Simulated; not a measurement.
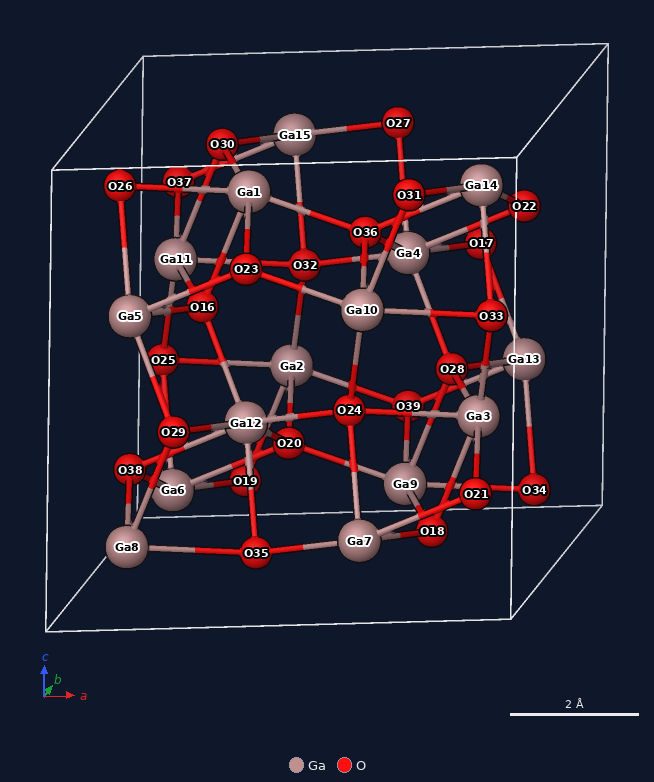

*The starting structure (ball-and-stick view of the cell of the calculation, seen slightly off an axis; atoms are numbered from 1 in the order of the input). An atom can appear more than once, as a periodic image.*

**Ga$_{5}$O$_{8}$: geometry relaxation (part 1 of 5)**

System: Ga$_{5}$O$_{8}$ (defect cell, 39 atoms in the cell).
Method: DFT PBE, scalar-relativistic, plane waves, PAW, spin-polarised.

The structure derives from a Materials Project entry. It belongs to a series of runs on one base structure; here: Ga vacancy (site c), charge +0, atoms relaxed at the host's cell. Figures and captions count atoms from 1; the log counts them from 0 in places.

## Input
```yaml
crystal:
  lattice:
    - [-5.0576143766, -2.9200150218, 4.5408731704]
    - [5.0576143766, -2.9200150218, 4.5408731704]
    - [0.0, 5.8400300436, 4.5408731704]
  atoms:
    - { symbol: Ga, position: [0.3558438243, 0.3558438243, 0.8558438243] }
    - { symbol: Ga, position: [0.3558438243, 0.8558438243, 0.3558438243] }
    - { symbol: Ga, position: [0.8558438243, 0.3558438243, 0.3558438243] }
    - { symbol: Ga, position: [0.6441561757, 0.6441561757, 0.6441561757] }
    - { symbol: Ga, position: [0.1441561757, 0.1441561757, 0.6441561757] }
    - { symbol: Ga, position: [0.1441561757, 0.6441561757, 0.1441561757] }
    - { symbol: Ga, position: [0.6441561757, 0.1441561757, 0.1441561757] }
    - { symbol: Ga, position: [0.1441561757, 0.1441561757, 0.1441561757] }
    - { symbol: Ga, position: [0.6441561757, 0.6441561757, 0.1441561757] }
    - { symbol: Ga, position: [0.6441561757, 0.1441561757, 0.6441561757] }
    - { symbol: Ga, position: [0.1441561757, 0.6441561757, 0.6441561757] }
    - { symbol: Ga, position: [0.3558438243, 0.3558438243, 0.3558438243] }
    - { symbol: Ga, position: [0.8558438243, 0.8558438243, 0.3558438243] }
    - { symbol: Ga, position: [0.8558438243, 0.3558438243, 0.8558438243] }
    - { symbol: Ga, position: [0.3558438243, 0.8558438243, 0.8558438243] }
    - { symbol: O, position: [0.25, 0.4015635506, 0.5984364494] }
    - { symbol: O, position: [0.75, 0.9015635506, 0.5984364494], spin: 0.167 }
    - { symbol: O, position: [0.75, 0.4015635506, 0.0984364493] }
    - { symbol: O, position: [0.25, 0.9015635506, 0.0984364494] }
    - { symbol: O, position: [0.4015635506, 0.5984364493, 0.25] }
    - { symbol: O, position: [0.9015635506, 0.0984364493, 0.25] }
    - { symbol: O, position: [0.9015635506, 0.5984364493, 0.75], spin: 0.167 }
    - { symbol: O, position: [0.4015635506, 0.0984364493, 0.75] }
    - { symbol: O, position: [0.5984364494, 0.25, 0.4015635506] }
    - { symbol: O, position: [0.0984364494, 0.75, 0.4015635506] }
    - { symbol: O, position: [0.0984364494, 0.25, 0.9015635506] }
    - { symbol: O, position: [0.5984364494, 0.75, 0.9015635506], spin: 0.167 }
    - { symbol: O, position: [0.75, 0.5984364494, 0.4015635506] }
    - { symbol: O, position: [0.25, 0.0984364493, 0.4015635506] }
    - { symbol: O, position: [0.25, 0.5984364494, 0.9015635506] }
    - { symbol: O, position: [0.75, 0.0984364493, 0.9015635506], spin: 0.167 }
    - { symbol: O, position: [0.4015635506, 0.75, 0.5984364493] }
    - { symbol: O, position: [0.9015635506, 0.25, 0.5984364493] }
    - { symbol: O, position: [0.9015635506, 0.75, 0.0984364493], spin: 0.167 }
    - { symbol: O, position: [0.4015635506, 0.25, 0.0984364493] }
    - { symbol: O, position: [0.5984364494, 0.4015635506, 0.75] }
    - { symbol: O, position: [0.0984364493, 0.9015635506, 0.75], spin: 0.167 }
    - { symbol: O, position: [0.0984364493, 0.4015635506, 0.25] }
    - { symbol: O, position: [0.5984364494, 0.9015635506, 0.25] }
  host:
    lattice:
      - [2.5288071883, 1.4600075109, 4.5408731704]
      - [-2.5288071883, 1.4600075109, 4.5408731704]
      - [0.0, -2.9200150218, 4.5408731704]
    atoms:
      - { symbol: Ga, position: [0.8558438243, 0.8558438243, 0.8558438243] }
      - { symbol: Ga, position: [0.6441561757, 0.6441561757, 0.6441561757] }
      - { symbol: Ga, position: [0.1441561757, 0.1441561757, 0.1441561757] }
      - { symbol: Ga, position: [0.3558438243, 0.3558438243, 0.3558438243] }
      - { symbol: O, position: [0.75, 0.4468728987, 0.0531271013] }
      - { symbol: O, position: [0.4468728987, 0.0531271013, 0.75] }
      - { symbol: O, position: [0.0531271013, 0.75, 0.4468728987] }
      - { symbol: O, position: [0.25, 0.5531271013, 0.9468728987] }
      - { symbol: O, position: [0.9468728987, 0.25, 0.5531271013] }
      - { symbol: O, position: [0.5531271013, 0.9468728987, 0.25] }
basis:
  ecutwfc: 420
  xc_grid: 2
kpoints:
  mp_grid: { grid: [2, 2, 2], shift: [0.5, 0.5, 0.5] }
hamiltonian:
  xc: pbe
scf:
  occupations: { method: gaussian, width: 0.01 }
output:
  forces: true
  stress: false
  eigenvalues: true
  populations: true
  charged_corrections:
    defect_position: [0.85584382, 0.85584382, 0.85584382]
    epsilon: [[14.0148, 0.0, 0.0], [0.0, 14.0148, 0.0], [0.0, 0.0, 21.0877]]
  write_density: true
  write_potential: true
  elf: true
  volumetric_format: npy
magnetization:
  spin_polarized: true
relax:
  adjacent_minimum: "off"
  f_tol: 0.025
  max_steps: 45
```

Run as:
```bash
dft run input.yaml --threads 4 --pin off --max-ram 10240MiB --backend cpu --events-out ev --progress --plain --runs-dir out
```

## What the program printed
```
Engine: dft, x86_64-unknown-linux-gnu
Pseudopotentials: kind: paw
Pseudopotential: Ga, paw, valence charge 13, recommended cutoff 420 eV (normal), Ga.paw
Pseudopotential: O, paw, valence charge 6, recommended cutoff 420 eV (normal), O.paw
Functional definition: PBE
  parameter kappa = 0.804
  parameter beta = 0.06672455060314922
  exchange = pbe_x(kappa = kappa, mu = beta*pi^2/3)
  correlation = pbe_c(beta = beta)
Crystal: 39 atoms, lattice volume = 402.366 Å³
Basis set: ecut = 420 eV, 7815 PW (Γ), exchange–correlation on 100×100×100 points (8 copies of the dense FFT grid, shifted against one another)
Bands: 210, of which v1, the nominal top of the filled ones, is band 170 counted from 1 (169 counted from 0)
Symmetry: 3 space group operations
Space group: R3 (ITA 146), of the structure as read, at distance tolerance 7.4e-5 Å
Magnetic group: BNS 146.10 (UNI 1240), of the structure as read, at distance tolerance 7.4e-5 Å
k-points: 2 of 8 (time reversal used)
Non-local potential: Ga, projectors of the file, l = 0: 2, l = 1: 2, l = 2: 3, l = 3: 1
Non-local potential: O, projectors of the file, l = 0: 2, l = 1: 2, l = 2: 1
PAW form: soft (Blöchl's): semilocal exchange-correlation on the pseudo side does not see the compensation charge
PAW one-centre angular grid: Ga, 590 points (default); XC on 64 Gauss nodes
PAW one-centre angular grid: O, 110 points (default); XC on 64 Gauss nodes
Initial density: superposition of atomic densities (chi_scale 0.1, normalization cell, long waves kept (reshape's long-wave potential 0.40 eV rms))
Starting moments: Σ|m| = 1.002 μB on 6 of 39 sites
Initial wavefunctions: pseudopotential atomic-orbital guess
Functional: x = pbe(κ = 0.804, μ = 0.2195149727645171), c = pbe(β = 0.06672455060314922)
SCF iter   1: F=—  HF=-70375.164147 eV  |F-HF|=—  |Δ(HF+E_count)|=         —  Δρ=5.95e-2 (↑5.69e-2 ↓5.95e-2)  dr2=3.15e1  dr2_m=1.05e-1  M=1.002 μB ∫|m|=1.095 μB  β_m=0.30  ethr=3.10e-3  ⟨swp⟩=6.0  Hψ=2775  notcnv=0  defer=62
preconditioner: auto → Resta (q_TF=auto, 2.651 Å⁻¹)  ε∞=4.4  [insulator: Δε(μ)=0.042 eV  Ē_g=18.566 eV  σ=0.010 eV  W_gap=1.00  n_scr=134 (ndim 8)  ℏωp=34.1 eV  f_vac=0.006  D(μ)=1.09/eV (n_scr^D=0)  ε∞_Penn≈4.4]
spin=Collinear: Resta preconditioning applied to the charge; magnetization (m = ρ↑ − ρ↓) channel mixes plain (no charge-response kernel on spin).
SCF iter   2: F=—  HF=-70370.921670 eV  |F-HF|=—  |Δ(HF+E_count)|=    4.24e0  Δρ=4.94e-2 (↑4.09e-2 ↓4.94e-2)  dr2=2.53e1  dr2_m=2.09e-1  M=1.027 μB ∫|m|=1.129 μB  β_m=0.30  ethr=3.10e-3  ⟨swp⟩=3.0  Hψ=1659  notcnv=0  defer=133
SCF iter   3: F=—  HF=-70369.018238 eV  |F-HF|=—  |Δ(HF+E_count)|=    1.90e0  Δρ=4.03e-2 (↑3.11e-2 ↓4.03e-2)  dr2=1.60e1  dr2_m=1.90e-1  M=1.000 μB ∫|m|=1.114 μB  β_m=0.30  ethr=3.10e-3  ⟨swp⟩=2.0  Hψ=1022  notcnv=0  defer=133
SCF iter   4: F=—  HF=-70366.581985 eV  |F-HF|=—  |Δ(HF+E_count)|=    2.44e0  Δρ=2.22e-2 (↑1.49e-2 ↓2.22e-2)  dr2=3.40e0  dr2_m=5.38e-1  M=2.515 μB ∫|m|=2.550 μB  β_m=0.30  ethr=3.10e-3  ⟨swp⟩=3.2  Hψ=1339  notcnv=0  defer=133
SCF iter   5: F=—  HF=-70366.516880 eV  |F-HF|=—  |Δ(HF+E_count)|=   6.51e-2  Δρ=3.07e-2 (↑8.78e-3 ↓3.07e-2)  dr2=5.81e0  dr2_m=8.55e-1  M=2.802 μB ∫|m|=2.865 μB  β_m=0.30  ethr=1.00e-3  ⟨swp⟩=2.0  Hψ=1300  notcnv=0  defer=137
SCF iter   6: F=—  HF=-70366.343060 eV  |F-HF|=—  |Δ(HF+E_count)|=   1.74e-1  Δρ=1.05e-2 (↑7.71e-3 ↓1.05e-2)  dr2=1.59e-1  dr2_m=2.68e-1  M=3.000 μB ∫|m|=3.076 μB  β_m=1.00  ethr=1.00e-3  ⟨swp⟩=2.2  Hψ=841  notcnv=0  defer=137
SCF iter   7: F=—  HF=-70366.487958 eV  |F-HF|=—  |Δ(HF+E_count)|=   1.45e-1  Δρ=5.58e-3 (↑2.32e-3 ↓5.58e-3)  dr2=1.88e-1  dr2_m=2.62e-2  M=3.000 μB ∫|m|=3.183 μB  β_m=0.30  ethr=4.69e-5  ⟨swp⟩=2.5  Hψ=1566  notcnv=0  defer=137
SCF iter   8: F=—  HF=-70366.520952 eV  |F-HF|=—  |Δ(HF+E_count)|=   3.30e-2  Δρ=6.07e-3 (↑1.57e-3 ↓6.07e-3)  dr2=1.79e-1  dr2_m=3.81e-2  M=3.000 μB ∫|m|=3.199 μB  β_m=0.30  ethr=4.69e-5  ⟨swp⟩=2.5  Hψ=882  notcnv=0  defer=137
SCF iter   9: F=—  HF=-70366.533356 eV  |F-HF|=—  |Δ(HF+E_count)|=   1.24e-2  Δρ=4.41e-3 (↑1.28e-3 ↓4.41e-3)  dr2=1.10e-1  dr2_m=1.87e-2  M=3.000 μB ∫|m|=3.212 μB  β_m=0.30  ethr=4.69e-5  ⟨swp⟩=2.2  Hψ=804  notcnv=0  defer=134
SCF iter  10: F=—  HF=-70366.536091 eV  |F-HF|=—  |Δ(HF+E_count)|=   2.73e-3  Δρ=1.07e-3 (↑1.07e-3 ↓1.06e-3)  dr2=6.90e-4  dr2_m=4.01e-3  M=3.000 μB ∫|m|=3.223 μB  β_m=1.00  ethr=3.26e-5  ⟨swp⟩=2.0  Hψ=734  notcnv=0  defer=134
SCF iter  11: F=—  HF=-70366.539670 eV  |F-HF|=—  |Δ(HF+E_count)|=   3.58e-3  Δρ=1.26e-3 (↑2.60e-4 ↓1.26e-3)  dr2=6.56e-3  dr2_m=1.76e-3  M=3.000 μB ∫|m|=3.245 μB  β_m=0.30  ethr=2.04e-7  ⟨swp⟩=2.8  Hψ=1512  notcnv=0  defer=134
SCF iter  12: F=—  HF=-70366.542828 eV  |F-HF|=—  |Δ(HF+E_count)|=   3.16e-3  Δρ=3.34e-4 (↑2.89e-4 ↓3.34e-4)  dr2=1.63e-4  dr2_m=3.03e-4  M=3.000 μB ∫|m|=3.249 μB  β_m=1.00  ethr=2.04e-7  ⟨swp⟩=2.0  Hψ=1336  notcnv=0  defer=134
SCF iter  13: F=—  HF=-70366.544274 eV  |F-HF|=—  |Δ(HF+E_count)|=   1.45e-3  Δρ=1.62e-4 (↑1.19e-4 ↓1.62e-4)  dr2=6.25e-5  dr2_m=6.05e-5  M=3.000 μB ∫|m|=3.255 μB  β_m=0.30  ethr=4.81e-8  ⟨swp⟩=2.5  Hψ=1410  notcnv=0  defer=134
SCF iter  14: F=—  HF=-70366.545350 eV  |F-HF|=—  |Δ(HF+E_count)|=   1.08e-3  Δρ=2.51e-4 (↑1.70e-4 ↓2.51e-4)  dr2=5.43e-4  dr2_m=4.40e-5  M=3.000 μB ∫|m|=3.257 μB  β_m=0.30  ethr=1.84e-8  ⟨swp⟩=2.2  Hψ=1390  notcnv=0  defer=134
SCF iter  15: F=—  HF=-70366.545863 eV  |F-HF|=—  |Δ(HF+E_count)|=   5.13e-4  Δρ=3.25e-4 (↑1.09e-4 ↓3.25e-4)  dr2=3.04e-4  dr2_m=1.63e-4  M=3.000 μB ∫|m|=3.259 μB  β_m=0.30  ethr=1.84e-8  ⟨swp⟩=2.0  Hψ=1351  notcnv=0  defer=134
SCF iter  16: F=—  HF=-70366.546163 eV  |F-HF|=—  |Δ(HF+E_count)|=   3.01e-4  Δρ=2.28e-4 (↑9.92e-5 ↓2.28e-4)  dr2=1.41e-4  dr2_m=9.14e-5  M=3.000 μB ∫|m|=3.260 μB  β_m=0.30  ethr=1.84e-8  ⟨swp⟩=2.0  Hψ=1304  notcnv=0  defer=134
SCF iter  17: F=—  HF=-70366.546320 eV  |F-HF|=—  |Δ(HF+E_count)|=   1.57e-4  Δρ=1.02e-4 (↑1.02e-4 ↓7.62e-5)  dr2=3.19e-5  dr2_m=2.20e-5  M=3.000 μB ∫|m|=3.261 μB  β_m=1.00  ethr=1.84e-8  ⟨swp⟩=2.0  Hψ=1304  notcnv=0  defer=134
SCF iter  18: F=—  HF=-70366.546384 eV  |F-HF|=—  |Δ(HF+E_count)|=   6.36e-5  Δρ=5.81e-5 (↑5.81e-5 ↓3.74e-5)  dr2=3.73e-6  dr2_m=7.78e-6  M=3.000 μB ∫|m|=3.263 μB  β_m=0.30  ethr=4.61e-9  ⟨swp⟩=18.0  Hψ=8415  notcnv=0
Mixer restart at iter 18: flushing history
spin-set hold released at iteration 18 (site moments' squared step at or under half its running peak, from the soft ceiling on): the magnetisation degrees of freedom join the quasi-Newton model from the next iteration; the mixer history was flushed
SCF iter  19: F=—  HF=-70366.546439 eV  |F-HF|=—  |Δ(HF+E_count)|=   5.52e-5  Δρ=1.39e-4 (↑4.34e-5 ↓1.39e-4)  dr2=5.50e-5  dr2_m=2.97e-5  M=3.000 μB ∫|m|=3.263 μB  β_m=0.65  ethr=1.10e-9  ⟨swp⟩=10.5  Hψ=5982  notcnv=0
SCF iter  20: F=—  HF=-70366.546497 eV  |F-HF|=—  |Δ(HF+E_count)|=   5.75e-5  Δρ=1.18e-4 (↑5.62e-5 ↓1.18e-4)  dr2=1.29e-4  dr2_m=6.64e-6  M=3.000 μB ∫|m|=3.264 μB  β_m=0.57  ethr=1.10e-9  ⟨swp⟩=3.0  Hψ=1800  notcnv=0
SCF iter  21: F=—  HF=-70366.546505 eV  |F-HF|=—  |Δ(HF+E_count)|=   8.93e-6  Δρ=1.06e-4 (↑1.32e-5 ↓1.06e-4)  dr2=5.80e-5  dr2_m=1.11e-5  M=3.000 μB ∫|m|=3.265 μB  β_m=0.74  ethr=1.10e-9  ⟨swp⟩=2.8  Hψ=1422  notcnv=0
SCF iter  22: F=—  HF=-70366.546504 eV  |F-HF|=—  |Δ(HF+E_count)|=   1.52e-6  Δρ=3.89e-5 (↑5.54e-6 ↓3.89e-5)  dr2=8.60e-6  dr2_m=1.35e-6  M=3.000 μB ∫|m|=3.265 μB  β_m=0.55  ethr=1.10e-9  ⟨swp⟩=9.5  Hψ=6349  notcnv=0
SCF iter  23: F=-70366.546503 eV  HF=-70366.546503 eV  |F-HF|=1.50e-8  |Δ(HF+E_count)|=   5.27e-7  Δρ=2.68e-6 (↑1.97e-6 ↓2.68e-6)  dr2=7.98e-8  dr2_m=8.87e-9  M=3.000 μB ∫|m|=3.265 μB  ethr=1.10e-9  ⟨swp⟩=8.8  Hψ=5035  notcnv=0
SCF 1 converged in 23 iterations: F = -70366.546503 eV  dr2 = 7.98e-8
  greatest PAW one-centre occupation: 0.998 electrons in one spin orbital (limit 2), on the Ga atom at site 12 (counted from 0), in its partial waves of l = 2
relax step   1: F+E_penalty+E_count = -70366.54650338 eV  Δ(F+E_penalty+E_count) = +0.000e0 eV  max|allowed force component| = 1.792e0 eV/Å  Δτ_max = 0.0000 Å  (23 SCF iters, dr2 threshold 1.56e-5 eV, accepted)
Initial density: handed on by an earlier stage of this run
Starting moments: Σ|m| = 1.002 μB on 6 of 39 sites; this step starts from the density that it was given
Initial wavefunctions: those handed on with the density
iter 1 solved again at ethr=6.05e-5 eV; its pass at ethr=3.10e-3 eV (dr2=2.05e-1 eV) is discarded
SCF iter   1: F=—  HF=-70367.018147 eV  |F-HF|=—  |Δ(HF+E_count)|=         —  Δρ=9.47e-3 (↑5.58e-3 ↓9.47e-3)  dr2=2.15e-1  dr2_m=1.17e-1  M=3.000 μB ∫|m|=3.265 μB  β_m=0.30  ethr=6.05e-5  ⟨swp⟩=2.0  Hψ=2269  notcnv=0  defer=134
preconditioner: auto → Resta (q_TF=auto, 2.651 Å⁻¹)  ε∞=4.7  [insulator: Δε(μ)=0.059 eV  Ē_g=17.636 eV  σ=0.010 eV  W_gap=1.00  n_scr=134 (ndim 8)  ℏωp=34.1 eV  f_vac=0.034  D(μ)=0.01/eV (n_scr^D=0)  ε∞_Penn≈4.7]
spin=Collinear: Resta preconditioning applied to the charge; magnetization (m = ρ↑ − ρ↓) channel mixes plain (no charge-response kernel on spin).
SCF iter   2: F=—  HF=-70367.048649 eV  |F-HF|=—  |Δ(HF+E_count)|=   3.05e-2  Δρ=6.26e-3 (↑3.83e-3 ↓6.26e-3)  dr2=6.20e-2  dr2_m=5.93e-2  M=3.000 μB ∫|m|=3.267 μB  β_m=0.45  ethr=6.05e-5  ⟨swp⟩=2.0  Hψ=1134  notcnv=0  defer=134
SCF iter   3: F=—  HF=-70367.099628 eV  |F-HF|=—  |Δ(HF+E_count)|=   5.10e-2  Δρ=6.49e-3 (↑1.98e-3 ↓6.49e-3)  dr2=1.91e-1  dr2_m=4.05e-2  M=3.000 μB ∫|m|=3.269 μB  β_m=0.45  ethr=1.83e-5  ⟨swp⟩=2.8  Hψ=1349  notcnv=0  defer=134
SCF iter   4: F=—  HF=-70367.105940 eV  |F-HF|=—  |Δ(HF+E_count)|=   6.31e-3  Δρ=2.95e-3 (↑8.77e-4 ↓2.95e-3)  dr2=4.95e-2  dr2_m=7.82e-3  M=3.000 μB ∫|m|=3.269 μB  β_m=0.40  ethr=1.83e-5  ⟨swp⟩=2.0  Hψ=1400  notcnv=0  defer=134
SCF iter   5: F=—  HF=-70367.106415 eV  |F-HF|=—  |Δ(HF+E_count)|=   4.75e-4  Δρ=4.51e-4 (↑2.74e-4 ↓4.51e-4)  dr2=8.41e-4  dr2_m=3.04e-4  M=3.000 μB ∫|m|=3.270 μB  β_m=0.60  ethr=1.46e-5  ⟨swp⟩=2.0  Hψ=841  notcnv=0  defer=134
SCF iter   6: F=—  HF=-70367.106852 eV  |F-HF|=—  |Δ(HF+E_count)|=   4.37e-4  Δρ=1.78e-4 (↑1.05e-4 ↓1.78e-4)  dr2=2.12e-4  dr2_m=2.75e-5  M=3.000 μB ∫|m|=3.271 μB  β_m=0.62  ethr=2.48e-7  ⟨swp⟩=2.0  Hψ=1347  notcnv=0  defer=134
SCF iter   7: F=-70367.106845 eV  HF=-70367.106859 eV  |F-HF|=1.39e-5  |Δ(HF+E_count)|=   6.98e-6  Δρ=5.94e-5 (↑4.34e-5 ↓5.94e-5)  dr2=3.69e-5  dr2_m=1.55e-6  M=3.000 μB ∫|m|=3.272 μB  ethr=2.95e-8  ⟨swp⟩=18.0  Hψ=8087  notcnv=0
SCF 2 converged in 7 iterations: F = -70367.106845 eV  dr2 = 3.69e-5
[... from here on the iterations of each SCF are left out, up to the last one ...]
relax step   2: F+E_penalty+E_count = -70367.10684480 eV  Δ(F+E_penalty+E_count) = -5.603e-1 eV  max|allowed force component| = 1.380e0 eV/Å  Δτ_max = 0.1033 Å  (7 SCF iters, dr2 threshold 1.00e-4 eV, accepted)
[... from here on the SCF iterations and repeated set-up lines of each step are left out, up to the last step ...]
SCF 3 converged in 8 iterations: F = -70367.426174 eV  dr2 = 5.73e-6
relax step   3: F+E_penalty+E_count = -70367.42617358 eV  Δ(F+E_penalty+E_count) = -3.193e-1 eV  max|allowed force component| = 8.179e-1 eV/Å  Δτ_max = 0.0979 Å  (8 SCF iters, dr2 threshold 1.00e-4 eV, accepted)
SCF 4 converged in 9 iterations: F = -70367.450319 eV  dr2 = 2.15e-5
relax step   4: F+E_penalty+E_count = -70367.45031936 eV  Δ(F+E_penalty+E_count) = -2.415e-2 eV  max|allowed force component| = 4.866e-1 eV/Å  Δτ_max = 0.1404 Å  (9 SCF iters, dr2 threshold 1.00e-4 eV, accepted)
SCF 5 converged in 8 iterations: F = -70367.540765 eV  dr2 = 5.13e-6
relax step   5: F+E_penalty+E_count = -70367.54076543 eV  Δ(F+E_penalty+E_count) = -9.045e-2 eV  max|allowed force component| = 2.010e-1 eV/Å  Δτ_max = 0.0735 Å  (8 SCF iters, dr2 threshold 8.32e-5 eV, accepted)
SCF 6 converged in 7 iterations: F = -70367.551722 eV  dr2 = 3.08e-6
relax step   6: F+E_penalty+E_count = -70367.55172156 eV  Δ(F+E_penalty+E_count) = -1.096e-2 eV  max|allowed force component| = 1.009e-1 eV/Å  Δτ_max = 0.0230 Å  (7 SCF iters, dr2 threshold 6.90e-6 eV, accepted)
SCF 7 converged in 10 iterations: F = -70367.550893 eV  dr2 = 1.37e-7
relax step   7: F+E_penalty+E_count = -70367.55089277 eV  Δ(F+E_penalty+E_count) = +8.288e-4 eV  max|allowed force component| = 7.379e-2 eV/Å  Δτ_max = 0.0261 Å  (10 SCF iters, dr2 threshold 1.74e-6 eV, rejected (line search))
SCF 8 converged in 12 iterations: F = -70367.557070 eV  dr2 = 1.66e-8
relax step   8: F+E_penalty+E_count = -70367.55706982 eV  Δ(F+E_penalty+E_count) = -5.348e-3 eV  max|allowed force component| = 3.504e-2 eV/Å  Δτ_max = 0.0129 Å  (12 SCF iters, accepted)
```

The PBE relaxation behind this (39 atoms in its input) took 4.5 min on 4 threads of Intel Xeon Platinum 8488C (Sapphire Rapids), with a peak memory of 1.8 GiB. The machine was shared, and the program was a development build.
